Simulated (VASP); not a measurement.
# FeCO3 (Siderite): the relaxed cell at several levels, part 2 of 4

Aim: relax FeCO3 (Siderite) at several levels and hold each cell against experiment. The start is a cell from a database of measured crystal structures.

VASP 6.6.1, plane waves and PAW; the level of theory is named at each step.

Still holding for the runs below: The magnetic state follows from one typed start and may not be the lowest.

So far: The structure; Relaxation with LDA.

### Step 2. Relaxation with LDA (continued)

Level of this step: LDA, spin-polarised from a ferromagnetic start; plane waves and PAW (Fe, C, O) (VASP).

Spin moment in the PAW sphere by atom:

| atom | spin moment in the PAW sphere (μB) |
| --- | --- |
| Fe1 | 3.54 |
| Fe2 | 3.54 |
| C3 | 0.02 |
| C4 | 0.02 |
| O5 | 0.10 |
| O6 | 0.10 |
| O7 | 0.10 |
| O8 | 0.10 |
| O9 | 0.10 |
| O10 | 0.10 |

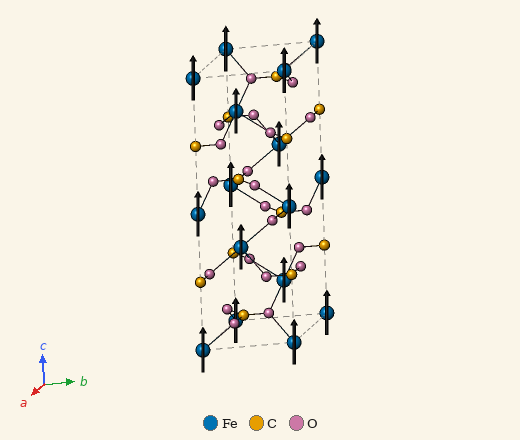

Spin moment in the PAW sphere as arrows, the longest 3.54 μB. Up and down stand for the sign. Arrows give size and sign along the axis of quantisation, drawn up and down the page. Bonds to atoms that aren't drawn are left out. Some periodic images of atoms are drawn too.

It ends with a largest force of 0.002 eV/Å and a pressure of 0.04 GPa. The volume lies -8.2 % from that of the database's start, which holds the thermal and zero-point expansion of its experiment. LDA is known to overbind. The conventional cell has a = 4.636 and c = 14.436 Å.

### Step 3. Relaxation with PBEsol

This step: PBEsol, spin-polarised from a ferromagnetic start; plane waves and PAW (Fe, C, O) (VASP 6.6.1).

PBEsol restores the gradient expansion of exchange and is tuned for the cells of solids.

The input, INCAR:

```
SYSTEM = FeCO3
PREC = Accurate
ENCUT = 560
EDIFF = 1E-06
NELM = 100
ISMEAR = -1
SIGMA = 0.05
LREAL = .FALSE.
ALGO = Normal
GGA = PS
NBANDS = 49
ISPIN = 2
MAGMOM = 3 3 0 0 0 0 0 0 0 0
LASPH = .TRUE.
LMAXMIX = 4
LORBIT = 11
LWAVE = .FALSE.
LCHARG = .FALSE.
KPAR = 8
IBRION = 2
NSW = 60
ISIF = 3
EDIFFG = -0.01
```

The input, POSCAR:

```
FeCO3
1.0
    2.3443500000      4.0605333107      0.0000000000
   -2.3443500000      4.0605333107      0.0000000000
    0.0000000000     -2.7070222071      5.1243333333
Fe C O
2 2 6
Direct
    0.0000000000      0.0000000000      0.0000000000
    0.5000000000      0.5000000000      0.5000000000
    0.2500000000      0.2500000000      0.7500000000
    0.7500000000      0.7500000000      0.2500000000
    0.5243000000      0.9757000000      0.7500000000
    0.2500000000      0.5243000000      0.7500000000
    0.9757000000      0.2500000000      0.7500000000
    0.4757000000      0.0243000000      0.2500000000
    0.7500000000      0.4757000000      0.2500000000
    0.0243000000      0.7500000000      0.2500000000
```

The input, KPOINTS:

```
Automatic mesh
0
Gamma
6 6 6
0 0 0
```

The projector-augmented-wave data sets are Fe, C and O (PBE family, release 64).

Run with:

```console
$ mpirun -np 8 vasp_std
```

The program printed:

```text
[banner, memory and clock lines left out]
running    8 mpi-ranks, on    1 nodes
 distrk:  each k-point on    1 cores,    8 groups
 distr:  one band on    1 cores,    1 groups

 POSCAR found type information on POSCAR FeC O
 POSCAR found :  3 types and      10 ions
 [... a notice as in an earlier step ...]

 [... a notice as in an earlier step ...]

 LDA part: xc-table for (Slater+PW92), standard interpolation
 POSCAR, INCAR and KPOINTS ok, starting setup
 FFT: planning ... GRIDC
 FFT: planning ... GRID_SOFT
 FFT: planning ... GRID
 WAVECAR not read
 entering main loop
       N       E                     dE             d eps       ncg     rms          rms(c)
DAV:   1     0.677471487521E+03    0.67747E+03   -0.29074E+04  6296   0.141E+03
DAV:   2    -0.118798385932E+01   -0.67866E+03   -0.60928E+03  6703   0.385E+02
DAV:   3    -0.853626910509E+02   -0.84175E+02   -0.78876E+02  7142   0.152E+02
DAV:   4    -0.887070511894E+02   -0.33444E+01   -0.32750E+01  8206   0.314E+01
DAV:   5    -0.888284673506E+02   -0.12142E+00   -0.12121E+00  8440   0.578E+00    0.304E+01
DAV:   6    -0.874586437858E+02    0.13698E+01   -0.12773E+02  9176   0.743E+01    0.544E+01
DAV:   7    -0.801316713126E+02    0.73270E+01   -0.41172E+01  8306   0.935E+01    0.142E+01
DAV:   8    -0.803580780997E+02   -0.22641E+00   -0.41584E+00  7672   0.888E+00    0.730E+00
DAV:   9    -0.802484690454E+02    0.10961E+00   -0.67781E-01  9612   0.761E+00    0.304E+00
DAV:  10    -0.802444171496E+02    0.40519E-02   -0.18224E-01  8824   0.238E+00    0.166E+00
DAV:  11    -0.802370699278E+02    0.73472E-02   -0.29739E-02  8706   0.115E+00    0.555E-01
DAV:  12    -0.802368248312E+02    0.24510E-03   -0.37940E-03  8856   0.614E-01    0.302E-01
DAV:  13    -0.802355993890E+02    0.12254E-02   -0.20665E-03  9527   0.606E-01    0.836E-02
DAV:  14    -0.802355940817E+02    0.53073E-05   -0.51606E-04  9727   0.169E-01    0.486E-02
DAV:  15    -0.802355836159E+02    0.10466E-04   -0.57569E-05  9306   0.100E-01    0.229E-02
DAV:  16    -0.802355824636E+02    0.11523E-05   -0.13997E-05  8061   0.211E-02    0.126E-02
DAV:  17    -0.802355822637E+02    0.19988E-06   -0.33725E-06  6110   0.235E-02
   1 F= -.80235582E+02 E0= -.80192884E+02  d E =-.802356E+02  mag=     7.9999
 curvature:   0.00 expect dE= 0.000E+00 dE for cont linesearch  0.000E+00
 trial: gam= 0.00000 g(F)=  0.183E+00 g(S)=  0.526E-01 ort = 0.000E+00 (trialstep = 0.100E+01)
 search vector abs. value=  0.236E+00
 bond charge predicted
       N       E                     dE             d eps       ncg     rms          rms(c)
DAV:   1    -0.802345340842E+02    0.10484E-02   -0.52685E+01  6280   0.357E+01    0.400E+00
DAV:   2    -0.801797206383E+02    0.54813E-01   -0.21543E+00  9398   0.111E+01    0.277E+00
DAV:   3    -0.801379111097E+02    0.41810E-01   -0.15319E-01  9261   0.398E+00    0.190E+00
DAV:   4    -0.801283656517E+02    0.95455E-02   -0.27930E-02  9121   0.105E+00    0.823E-01
DAV:   5    -0.801257054010E+02    0.26603E-02   -0.44187E-03  9154   0.649E-01    0.320E-01
DAV:   6    -0.801252755879E+02    0.42981E-03   -0.90999E-04  8577   0.177E-01    0.846E-02
DAV:   7    -0.801252674960E+02    0.80919E-05   -0.15298E-04  7727   0.927E-02    0.333E-02
DAV:   8    -0.801252683622E+02   -0.86613E-06   -0.13964E-05  9084   0.225E-02    0.199E-02
DAV:   9    -0.801252688184E+02   -0.45619E-06   -0.16257E-06  5814   0.130E-02
   2 F= -.80125269E+02 E0= -.80084396E+02  d E =0.110313E+00  mag=     8.0000
[... from here on, the cycles between the ionic steps are left out ...]
   3 F= -.80273295E+02 E0= -.80231130E+02  d E =-.377129E-01  mag=     8.0000
   4 F= -.80312001E+02 E0= -.80271605E+02  d E =-.387063E-01  mag=     8.0000
   5 F= -.80312004E+02 E0= -.80271590E+02  d E =-.387091E-01  mag=     8.0000
   6 F= -.80314153E+02 E0= -.80273747E+02  d E =-.214824E-02  mag=     8.0000
   7 F= -.80317086E+02 E0= -.80276750E+02  d E =-.508194E-02  mag=     8.0000
   8 F= -.80317912E+02 E0= -.80277582E+02  d E =-.826016E-03  mag=     8.0000
   9 F= -.80318049E+02 E0= -.80277725E+02  d E =-.962562E-03  mag=     8.0000
  10 F= -.80318050E+02 E0= -.80277729E+02  d E =-.963865E-03  mag=     8.0000
  11 F= -.80318016E+02 E0= -.80277693E+02  d E =-.930014E-03  mag=     8.0000
  12 F= -.80318049E+02 E0= -.80277728E+02  d E =-.963261E-03  mag=     8.0000
  13 F= -.80318081E+02 E0= -.80277774E+02  d E =-.317714E-04  mag=     8.0000
 ZBRENT: can't locate minimum, use default step
 trial-energy change:   -0.000032  1 .order   -0.000033   -0.000036   -0.000030
 step:   0.7705(harm=  1.1873)  dis= 0.00012  next Energy=   -80.318160 (dE=-0.110E-03)
 bond charge predicted
       N       E                     dE             d eps       ncg     rms          rms(c)
DAV:   1    -0.803184524270E+02   -0.37085E-03   -0.91126E-03  7118   0.569E-01    0.127E-01
DAV:   2    -0.803181767621E+02    0.27566E-03   -0.51979E-04  7511   0.131E-01    0.590E-02
DAV:   3    -0.803181507864E+02    0.25976E-04   -0.97366E-05  8276   0.741E-02    0.334E-02
DAV:   4    -0.803181474282E+02    0.33582E-05   -0.69292E-06  8229   0.174E-02    0.151E-02
DAV:   5    -0.803181465884E+02    0.83982E-06   -0.10615E-06  5240   0.741E-03
  14 F= -.80318147E+02 E0= -.80277873E+02  d E =-.971029E-04  mag=     8.0000
 curvature:  -0.67 expect dE=-0.134E-04 dE for cont linesearch -0.121E-04
 trial: gam=-0.20908 g(F)=  0.770E-07 g(S)=  0.200E-04 ort = 0.678E-04 (trialstep = 0.308E+00)
 search vector abs. value=  0.275E-05
 reached required accuracy - stopping structural energy minimisation
```

It took 19 min on 8 MPI ranks of AMD EPYC 7571, shared host; peak memory 3.6 GiB; 2.2 h of CPU time.

From OUTCAR (step 3):

```text
 Found     32 irreducible k-points:

   NELECT =      60.0000    total number of electrons

 E-fermi :   5.0638

 spin component 1
 k-point     1 :       0.0000    0.0000    0.0000
  band No.  band energies     occupation
    ...
     30       2.3630      1.00000
     31       2.9028      1.00000
     32       2.9028      1.00000
     33       4.1173      1.00000
     34       4.1173      1.00000
     35       7.2024      0.00000
     36       7.6424      0.00000
     37       7.7488      0.00000
     38      12.1427      0.00000
     39      14.1238      0.00000
    ...

 k-point     2 :       0.1667    0.0000    0.0000
  band No.  band energies     occupation
    ...
     30       2.3645      1.00000
     31       2.9130      1.00000
     32       3.0020      1.00000
     33       3.9925      1.00000
     34       4.0289      1.00000
     35       7.3919      0.00000
     36       7.7125      0.00000
     37       8.1898      0.00000
     38      12.5457      0.00000
     39      13.2576      0.00000
    ...

 k-point     3 :       0.3333   -0.0000    0.0000
  band No.  band energies     occupation
    ...
     30       2.3888      1.00000
     31       3.1127      1.00000
     32       3.2585      1.00000
     33       3.7497      1.00000
     34       3.8506      1.00000
     35       7.6976      0.00000
     36       7.7033      0.00000
     37       9.3438      0.00000
     38      11.9456      0.00000
     39      12.5595      0.00000
    ...

 k-point     4 :       0.5000   -0.0000    0.0000
  band No.  band energies     occupation
    ...
     30       2.3000      1.00000
     31       3.5023      1.00000
     32       3.5023      1.00000
     33       3.5356      1.00000
     34       3.5356      1.00000
     35       7.7659      0.00000
     36       7.7659      0.00000
     37      10.6117      0.00000
     38      10.6117      0.00000
     39      12.4440      0.00000
    ...

  Total       -0.0195000     -0.0195000     -0.0581086      0.0000000     -0.0000000      0.0000000
  in kB       -0.3325343     -0.3325343     -0.9909255      0.0000000     -0.0000000      0.0000000
  external PRESSURE =      -0.5519980 kB  Pullay stress =       0.0000000 kB

  energy-cutoff  :      560.00
  volume of cell :       93.95
      direct lattice vectors                 reciprocal lattice vectors
     2.338959145  4.051196076 -0.000000000     0.213770301  0.123420341  0.067236483
    -2.338959145  4.051196076 -0.000000000    -0.213770301  0.123420341  0.067236483
    -0.000000000 -2.700797384  4.957625976     0.000000000  0.000000000  0.201709448

 POSITION                                       TOTAL-FORCE (eV/Angst)
 -----------------------------------------------------------------------------------
      0.00000      0.00000      0.00000        -0.000000      0.000000      0.000000
     -0.00000      2.70080      2.47881        -0.000000      0.000000      0.000000
     -0.00000      0.00000      3.71822        -0.000000     -0.000000      0.000000
     -0.00000      5.40159      1.23941        -0.000000     -0.000000      0.000000
     -1.04324      4.05120      3.71822        -0.000516     -0.000000      0.000000
     -0.64786      1.12213      3.71822         0.000258     -0.000447      0.000000
      1.69110      2.92907      3.71822         0.000258      0.000447     -0.000000
      1.04324      1.35040      1.23941         0.000516     -0.000000      0.000000
      0.64786      4.27947      1.23941        -0.000258      0.000447     -0.000000
     -1.69110      2.47253      1.23941        -0.000258     -0.000447      0.000000
 -----------------------------------------------------------------------------------
    total drift:                               -0.000000      0.000000      0.000000

  FREE ENERGIE OF THE ION-ELECTRON SYSTEM (eV)
  ---------------------------------------------------
  free  energy   TOTEN  =       -80.3181465884 eV

  energy  without entropy=      -80.2375991664  energy(sigma->0) =      -80.27787288

 total charge
# of ion       s       p       d       tot
------------------------------------------
    1        0.275   0.357   6.075   6.707
    2        0.275   0.357   6.075   6.707
    3        0.846   1.699   0.000   2.544
    4        0.846   1.699   0.000   2.544
    5        1.556   3.582   0.000   5.138
    6        1.556   3.582   0.000   5.138
    7        1.556   3.582   0.000   5.138
    8        1.556   3.582   0.000   5.138
    9        1.556   3.582   0.000   5.138
   10        1.556   3.582   0.000   5.138
--------------------------------------------------
tot         11.579  25.601  12.150  49.329

 magnetization (x)
# of ion       s       p       d       tot
------------------------------------------
    1        0.016   0.017   3.555   3.587
    2        0.016   0.017   3.555   3.587
    3        0.002   0.018   0.000   0.020
    4        0.002   0.018   0.000   0.020
    5        0.011   0.078   0.000   0.089
    6        0.011   0.078   0.000   0.089
    7        0.011   0.078   0.000   0.089
    8        0.011   0.078   0.000   0.089
    9        0.011   0.078   0.000   0.089
   10        0.011   0.078   0.000   0.089
--------------------------------------------------
tot          0.102   0.534   7.109   7.746

[... 9 parts as in an earlier step ...]

[... 9 further parts left out ...]
```

The PAW data sets were made with PBE, which is usual practice but a small mismatch for other functionals. Oxides and halides of Fe are often magnetic insulators, and a metal at this level, without U or exact exchange, may be an artefact.

The steps of the relaxation:

| step | energy less that of the first step (eV) | largest force (eV/Å) | pressure (GPa) | volume (Å³) |
| --- | --- | --- | --- | --- |
| 1 | 0.0000 | 0.7953 | -1.06 | 97.56 |
| 2 | 0.1103 | 1.7239 | -9.32 | 96.64 |
| 3 | -0.0377 | 0.1138 | -3.98 | 97.26 |
| 4 | -0.0764 | 0.0510 | 0.10 | 94.06 |
| 5 | -0.0764 | 0.0516 | 0.05 | 94.08 |
| 6 | -0.0786 | 0.0095 | 0.17 | 94.06 |
| 7 | -0.0815 | 0.1192 | 0.45 | 93.97 |
| 8 | -0.0823 | 0.0447 | 0.06 | 94.02 |
| 9 | -0.0825 | 0.0045 | -0.20 | 94.06 |
| 10 | -0.0825 | 0.0007 | -0.20 | 94.05 |
| 11 | -0.0824 | 0.0228 | -0.07 | 94.04 |
| 12 | -0.0825 | 0.0029 | -0.18 | 94.05 |
| 13 | -0.0825 | 0.0025 | -0.14 | 94.03 |
| 14 | -0.0826 | 0.0005 | -0.06 | 93.95 |

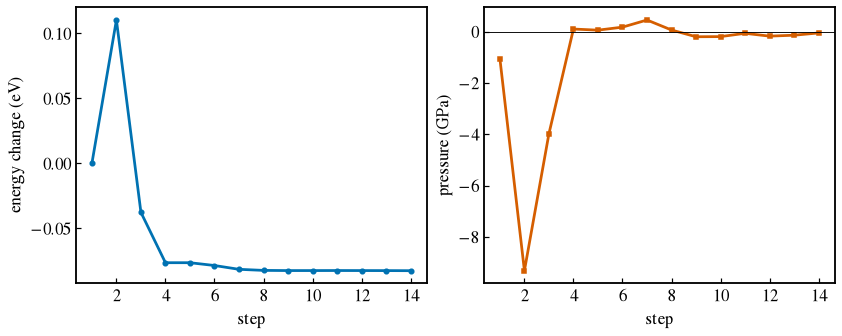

Energy and pressure along the relaxation.

| conventional cell, symmetrised | before | after | change |
| --- | --- | --- | --- |
| a (Å) | 4.689 | 4.678 | -0.2 % |
| b (Å) | 4.689 | 4.678 | -0.2 % |
| c (Å) | 15.373 | 14.873 | -3.3 % |
| volume (Å³/atom) | 9.76 | 9.40 | -3.7 % |

The atoms that moved most (Å, as changes of fractional coordinates times the final cell):

| atom | dx | dy | dz | length |
| --- | --- | --- | --- | --- |
| O7 | -0.006 | -0.011 | 0.000 | 0.013 |
| O6 | -0.006 | 0.011 | 0.000 | 0.013 |
| O9 | 0.006 | -0.011 | 0.000 | 0.013 |
| O10 | 0.006 | 0.011 | 0.000 | 0.013 |
| O5 | 0.013 | 0.000 | 0.000 | 0.013 |
| O8 | -0.013 | 0.000 | 0.000 | 0.013 |

Final coordinates:

```cif
data_structure
_symmetry_space_group_name_H-M 'P 1'
_symmetry_Int_Tables_number 1
_cell_length_a 4.6779
_cell_length_b 4.6779
_cell_length_c 5.6456
_cell_angle_alpha 114.475
_cell_angle_beta 114.475
_cell_angle_gamma 60.000
_cell_volume 93.95
loop_
_atom_site_label
_atom_site_type_symbol
_atom_site_fract_x
_atom_site_fract_y
_atom_site_fract_z
_atom_site_occupancy
Fe1 Fe 0.00000 0.00000 0.00000 1
Fe2 Fe 0.50000 0.50000 0.50000 1
C3 C 0.25000 0.25000 0.75000 1
C4 C 0.75000 0.75000 0.25000 1
O5 O 0.52699 0.97301 0.75000 1
O6 O 0.25000 0.52699 0.75000 1
O7 O 0.97301 0.25000 0.75000 1
O8 O 0.47301 0.02699 0.25000 1
O9 O 0.75000 0.47301 0.25000 1
O10 O 0.02699 0.75000 0.25000 1
```

This step gave:

```yaml
free_energy_toten: -80.3181 eV
energy_at_zero_smearing: -80.2779 eV
fermi_energy: 5.064 eV
pressure: -0.05520 GPa
scf_cycles_over_all_ionic_steps: 95
```

Spin moment in the PAW sphere by atom:

| atom | spin moment in the PAW sphere (μB) |
| --- | --- |
| Fe1 | 3.59 |
| Fe2 | 3.59 |
| C3 | 0.02 |
| C4 | 0.02 |
| O5 | 0.09 |
| O6 | 0.09 |
| O7 | 0.09 |
| O8 | 0.09 |
| O9 | 0.09 |
| O10 | 0.09 |

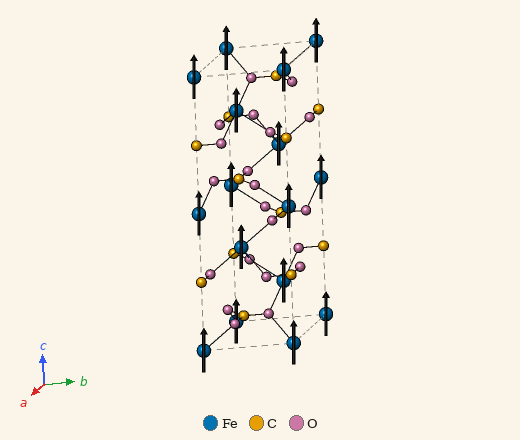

Spin moment in the PAW sphere as arrows, the longest 3.59 μB. Up and down stand for the sign. Arrows give size and sign along the axis of quantisation, drawn up and down the page. Bonds to atoms that aren't drawn are left out. Some periodic images of atoms are drawn too.

It ends at 9.395 Å³/atom, -3.7 % from the start, with -0.06 GPa left. The conventional cell has a = 4.678 and c = 14.873 Å.

(Continued in part 3 of 4.)

[Lines on the potential files, build, host, timing and source positions are cut from VASP's logs without a mark.]

[Logs are printed without paths, hosts, clocks, repeated set-up lines and the standing remarks that a program may print on its own settings, such as how far it seeks lower states.]

[Hosts, paths, dates, database ids (printed as entryN), source tags and the programs' standing remarks are cut or masked in the printed files.]

[A measured line is paired with the nearest computed mode of its activity, which favours agreement.]

[In band tables of VASP the shares of atoms and orbitals are scaled to a sum of 1 inside the atoms' spheres.]
